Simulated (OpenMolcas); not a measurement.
# Mn²⁺ among point charges: CASSCF and CASPT2 levels and susceptibility

How does a field of 5 point charges split the states of Mn²⁺, and what χT follows?

The numbers are computed with OpenMolcas 26.06 (state-averaged CASSCF and CASPT2, spin-orbit coupling by RASSI with atomic mean-field integrals), except any that are marked as measured or tabulated.

**1. Starting point**

| Quantity | Value |
| --- | --- |
| Species | Mn²⁺ (manganese, Z = 25, 23 electrons) |
| Basis | ANO-RCC-VTZP [6s5p3d2f1g], 59 functions |
| Scalar Hamiltonian | DKH2, point nucleus |
| Inactive shells | 1s 2s 2p 3s 3p |
| Active space | 5 electrons in 5 orbitals (3d) |
| Some configurations of this space | 3d5 |
| Orbitals | optimised for each spin and parity, averaged over all roots |

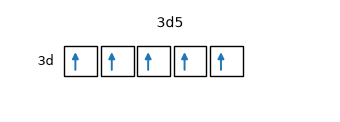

The shells outside the core, filled by Hund's rule for the drawing.

The ion sits among 5 point charges of -2.5 e arranged as a trigonal bipyramid (D3h), 2.12 Å from the ion, with the axial distance 2.268 Å.

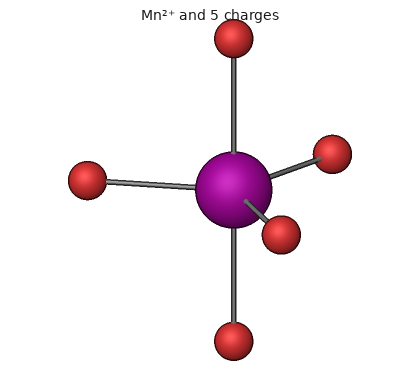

The ion and the point charges (red).

The work runs as a chain of OpenMolcas steps in one folder; each step below is one input file. Labels, J, g values, rates, χT and fits are worked out afterwards by a script from the matrices that RASSI stores.

**2. GATEWAY and SEWARD: basis and integrals**

Input file a.inp:

```
&GATEWAY
Coord
1

Mn 0.0 0.0 0.0
Basis=ANO-RCC-VTZP
Group=NoSym
NoMove
AngMom=0.0 0.0 0.0
AMFI
XField
5 Angstrom 0
2.120000 0.000000 0.000000 -2.500000
-1.060000 1.835974 0.000000 -2.500000
-1.060000 -1.835974 0.000000 -2.500000
0.000000 0.000000 2.268400 -2.500000
0.000000 0.000000 -2.268400 -2.500000
&SEWARD
```

Standard output:

```text
Basis set label: MN.ANO-RCC...6S5P3D2F1G.

      Electronic valence basis set:
      ------------------
      Associated Effective Charge  25.000000 au
      Associated Actual Charge     25.000000 au
      Nuclear Model: Point charge

      Shell  nPrim  nBasis  Cartesian Spherical Contaminant
         s      21       6        X
         p      15       5        X
         d      10       3                 X
         f       6       2                 X
         g       4       1                 X
                  Relativistic Douglas-Kroll-Hess integrals:
                    - DKH order of Hamiltonian: 2
                    - DKH order of Properties : 0
                  Atomic mean-field integrals
```

**3. CASSCF: sextets, 1 root**

Input file a.inp:

```
&RASSCF
FileOrb=start.orb
Symmetry=1
Spin=6
nActEl=5 0 0
Inactive=9
Ras2=5
CIRoot=1 1 1
SDav=1
CIMx=300
Iter=120 100
PrWF=0.3
OrbListing=Nothing
MaxOrb=0
>>> COPY $Project.JobIph JOB001
```

start.orb holds the contracted functions of the basis, ordered by shell, or the orbitals of the step before.

Standard output, cut to the lines that bear on the results:

```text
[...]
      Number of active orbitals                  5
[...]
      Spin quantum number                      2.5
[...]
      Active orbitals                            5
[...]
      Number of CSFs                             1
      Number of root(s) required                 1
[...]
      Convergence after 10 iterations
[...]
      Natural orbitals and occupation numbers for root  1
      sym 1:   1.000000   1.000000   1.000000   1.000000   1.000000
::    RASSCF root number  1 Total energy:  -1162.69638301
```

**4. CASSCF: quartets, 24 roots**

Input file a.inp:

```
&RASSCF
FileOrb=start.orb
Symmetry=1
Spin=4
nActEl=5 0 0
Inactive=9
Ras2=5
CIRoot=24 24 1
SDav=24
CIMx=300
Iter=120 100
PrWF=0.3
OrbListing=Nothing
MaxOrb=0
>>> COPY $Project.JobIph JOB002
```

Standard output, cut to the lines that bear on the results:

```text
[...]
      Number of active orbitals                  5
[...]
      Spin quantum number                      1.5
[...]
      Active orbitals                            5
[...]
      Number of CSFs                            24
      Number of root(s) required                24
[...]
      Convergence after 12 iterations
[...]
      Natural orbitals and occupation numbers for root  1
      sym 1:   0.942389   1.710631   0.287478   1.057611   1.001890
      Natural orbitals and occupation numbers for root  2
      sym 1:   0.942389   1.057611   0.287478   1.710631   1.001890
      Natural orbitals and occupation numbers for root  3
      sym 1:   1.000000   1.000000   0.876719   1.000000   1.123281
::    RASSCF root number  1 Total energy:  -1162.55838238
::    RASSCF root number  2 Total energy:  -1162.55838238
::    RASSCF root number  3 Total energy:  -1162.55403436
[...]
::    RASSCF root number 21 Total energy:  -1162.45386021
::    RASSCF root number 22 Total energy:  -1162.45386021
::    RASSCF root number 23 Total energy:  -1162.44862951
::    RASSCF root number 24 Total energy:  -1162.44862951
```

**5. CASSCF: doublets, 75 roots**

Input file a.inp:

```
&RASSCF
FileOrb=start.orb
Symmetry=1
Spin=2
nActEl=5 0 0
Inactive=9
Ras2=5
CIRoot=75 75 1
SDav=75
CIMx=300
Iter=120 100
PrWF=0.3
OrbListing=Nothing
MaxOrb=0
>>> COPY $Project.JobIph JOB003
```

Standard output, cut to the lines that bear on the results:

```text
[...]
      Number of active orbitals                  5
[...]
      Spin quantum number                      0.5
[...]
      Active orbitals                            5
[...]
      Number of CSFs                            75
      Number of root(s) required                75
[...]
      Convergence after 13 iterations
[...]
      Natural orbitals and occupation numbers for root  1
      sym 1:   0.380364   1.309512   0.994078   1.310119   1.005927
      Natural orbitals and occupation numbers for root  2
      sym 1:   0.380364   1.310119   1.005927   1.309512   0.994078
      Natural orbitals and occupation numbers for root  3
      sym 1:   0.481973   1.360507   1.035453   1.375839   0.746228
::    RASSCF root number  1 Total energy:  -1162.49742644
::    RASSCF root number  2 Total energy:  -1162.49742644
::    RASSCF root number  3 Total energy:  -1162.49638074
[...]
::    RASSCF root number 27 Total energy:  -1162.45261964
::    RASSCF root number 28 Total energy:  -1162.44898405
::    RASSCF root number 29 Total energy:  -1162.44750136
::    RASSCF root number 30 Total energy:  -1162.44732137
```

**6. State interaction with spin-orbit coupling**

Input file a.inp:

```
&RASSI
NrOfJobIphs=3 1 24 75
1
1 2 3 4 5 6 7 8 9 10 11 12 13 14 15 16 17 18 19 20 21 22 23 24
1 2 3 4 5 6 7 8 9 10 11 12 13 14 15 16 17 18 19 20 21 22 23 24 25 26 27
28 29 30 31 32 33 34 35 36 37 38 39 40 41 42 43 44 45 46 47 48 49 50 51
52 53 54 55 56 57 58 59 60 61 62 63 64 65 66 67 68 69 70 71 72 73 74 75
IphNames
JOB001
JOB002
JOB003
EJob
SpinOrbit
DIPRint=1.0
SOCoupling=1000.0
Subsets=2
Property=9
'ANGMOM' 1 'ANGMOM' 2 'ANGMOM' 3 'MLTPL  1' 1 'MLTPL  1' 2 'MLTPL  1' 3
'AMFI' 1 'AMFI' 2 'AMFI' 3
SOProperty=3
'ANGMOM' 1 'ANGMOM' 2 'ANGMOM' 3
```

Standard output, cut to the lines that bear on the results:

```text
SPIN-FREE ENERGIES:
  (Shifted by EMIN (a.u.) =      -1162.6963830102)
 SF State       Relative EMIN(au)   Rel lowest level(eV)    D:o, cm**(-1)      L_eff
     1             0.0000000000        0.0000000000              0.0000         0.0
     2             0.1380006255        3.7551883231          30287.6364         3.6
     3             0.1380006255        3.7551883231          30287.6364         3.6
     4             0.1423486458        3.8735039834          31241.9166         3.9
     5             0.1423486468        3.8735040088          31241.9168         3.9
     6             0.1428053615        3.8859318500          31342.1541         4.0
     7             0.1430271743        3.8919676831          31390.8364         3.9
     8             0.1430271743        3.8919676831          31390.8364         3.9
     9             0.1435563661        3.9063677259          31506.9805         4.0
    10             0.1452215368        3.9516793290          31872.4433         4.0
[...]
Eigenvalues of complex Hamiltonian:
   -----------------------------------
  (Shifted by EMIN (a.u.) =      -1162.6963830102)
 SO State       Relative EMIN(au)   Rel lowest level(eV)    D:o, cm**(-1)     J-value
     1            -0.0000665106        0.0000000000              0.0000         1.2
     2            -0.0000665106        0.0000000000              0.0000         1.2
     3            -0.0000651459        0.0000371345              0.2995         2.1
     4            -0.0000651459        0.0000371345              0.2995         2.1
     5            -0.0000644631        0.0000557138              0.4494         2.5
     6            -0.0000644631        0.0000557138              0.4494         2.5
     7             0.1376956370        3.7486990069          30235.2965         3.7
     8             0.1376956370        3.7486990069          30235.2965         3.7
     9             0.1378172766        3.7520089892          30261.9934         3.9
    10             0.1378172766        3.7520089892          30261.9934         3.9
    11             0.1379770794        3.7563574471          30297.0660         3.9
[...]
```

Time for these steps: 41 s (1 thread, shared host).

Spin-free states, with their symmetry labels:

| state | degeneracy | E (cm-1) | free-ion L (%) |
| --- | --- | --- | --- |
| 6A1 | 1 | 0 | S (100) |
| 4E | 2 | 30288 | G (81) |
| 4E | 2 | 31242 | G (99) |
| 4A2 | 1 | 31342 | G (100) |
| 4E | 2 | 31391 | G (99) |
| 4A1 | 1 | 31507 | G (100) |
| 4A1 | 1 | 31872 | G (100) |
| 4A2 | 1 | 36129 | P (100) |
| 4E | 2 | 37040 | P (58) |
| 4E | 2 | 38698 | D (95) |
| 4A1 | 1 | 39207 | D (100) |
| 4E | 2 | 39805 | D (71) |
| 2E | 2 | 43666 | I (89) |
| 2E | 2 | 43895 | I (88) |
| 2A1 | 1 | 44138 | I (91) |
| 2A2 | 1 | 44324 | I (91) |
| 2E | 2 | 44414 | I (94) |
| 2E | 2 | 44840 | I (98) |
| 2A1 | 1 | 44853 | I (100) |
| 2A1 | 1 | 45123 | I (100) |
| 2A2 | 1 | 45123 | I (100) |
| 2E | 2 | 48293 | D (58) |
| 2E | 2 | 49858 | D (81) |
| 2A1 | 1 | 50822 | D (100) |

With spin-orbit coupling:

| E (cm-1) | Degeneracy | Label | 2S+1 | g |
| --- | --- | --- | --- | --- |
| 0.0 | 2 | E1/2 | 6 | 0.00 0.00 10.01 |
| 0.3 | 2 | E3/2 | 6 | 0.00 0.00 6.01 |
| 0.4 | 2 | E1/2 | 6 | 2.00 6.01 6.01 |
| 30235 | 2 | E1/2 | 4 | 0.00 0.00 7.99 |
| 30262 | 2 | E3/2 | 4 | 0.00 0.00 3.99 |
| 30297 | 2 | E1/2 | 4 | 0.02 0.68 0.68 |
| 30338 | 2 | E1/2 | 4 | 0.65 0.65 3.98 |
| 31199 | 2 | E1/2 | 4 | 1.25 1.25 5.94 |
| 31226 | 2 | E1/2 | 4 | 1.37 2.34 2.34 |
| 31247 | 2 | E3/2 | 4 | 0.00 0.00 3.23 |
| 31268 | 2 | E1/2 | 4 | 0.00 0.00 9.25 |
| 31340 | 2 | E3/2 | 4 | 0.00 0.00 6.31 |
| 31345 | 2 | E1/2 | 4 | 2.15 4.97 4.97 |
| 31362 | 2 | E1/2 | 4 | 1.80 1.80 1.80 |
| 31387 | 2 | E1/2 | 4 | 1.68 2.92 2.92 |
| 31402 | 2 | E3/2 | 4 | 0.00 0.00 4.75 |
| 31418 | 2 | E1/2 | 4 | 0.00 0.00 6.60 |
| 31510 | 2 | E3/2 | 4 | 0.00 0.00 5.57 |
| 31514 | 2 | E1/2 | 4 | 1.81 5.01 5.01 |
| 31870 | 2 | E1/2 | 4 | 2.00 3.98 3.98 |
| 31873 | 2 | E3/2 | 4 | 0.00 0.00 6.01 |
| 36053 | 2 | E3/2 | 4 | 0.00 0.00 5.95 |
| 36053 | 2 | E1/2 | 4 | 1.98 3.79 3.79 |
| 36697 | 2 | E1/2 | 4 | 0.00 0.00 7.89 |

The table of states holds 24 of 67 computed; the rest, higher up, is left out. Labels of spin-orbit levels are those of the rotation subgroup (D3 for D3h). Principal g values are given for doublets only; a zero marks a field direction without first-order Zeeman splitting.

Powder χT (cm³ K/mol): 4.38 at 2 K, 4.39 at 5 K, 4.39 at 10 K, 4.39 at 20 K, 4.39 at 50 K, 4.39 at 100 K, 4.39 at 150 K, 4.39 at 200 K, 4.39 at 250 K, 4.39 at 300 K.

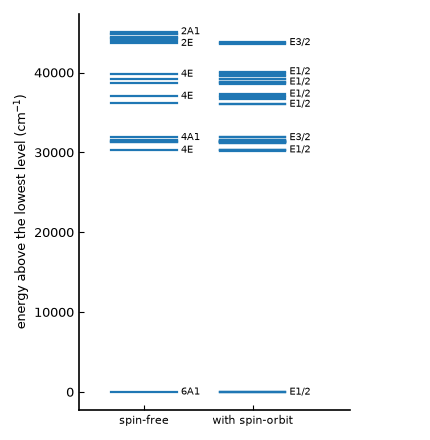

The states in the field without (left) and with (right) spin-orbit coupling.

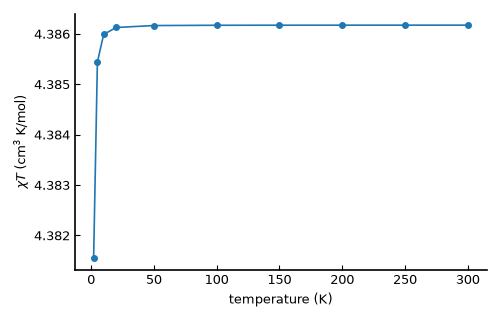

χT against temperature.

Orbitals of the lowest block (energies include the constant potential of the surroundings):

| shell | space | energy (hartree) | mean occupation | ⟨r²⟩ (bohr²) |
| --- | --- | --- | --- | --- |
| 1s | inactive | -240.1224 | 2.000 | 0.00495 |
| 2s | inactive | -27.1609 | 2.000 | 0.0910 |
| 2p | inactive | -22.5207 | 6.000 | 0.0745 |
| 3s | inactive | -1.5097 | 2.000 | 0.839 |
| 3p | inactive | -0.1246 | 6.000 | 0.969 |
| 3d | RAS2 |  | 5.000 | 1.65 |

(Part 1 of 2 ends here.)

Of two timed runs behind this, the shorter needed 41 s of wall time and the longer 47 s, on one thread (processor not recorded).
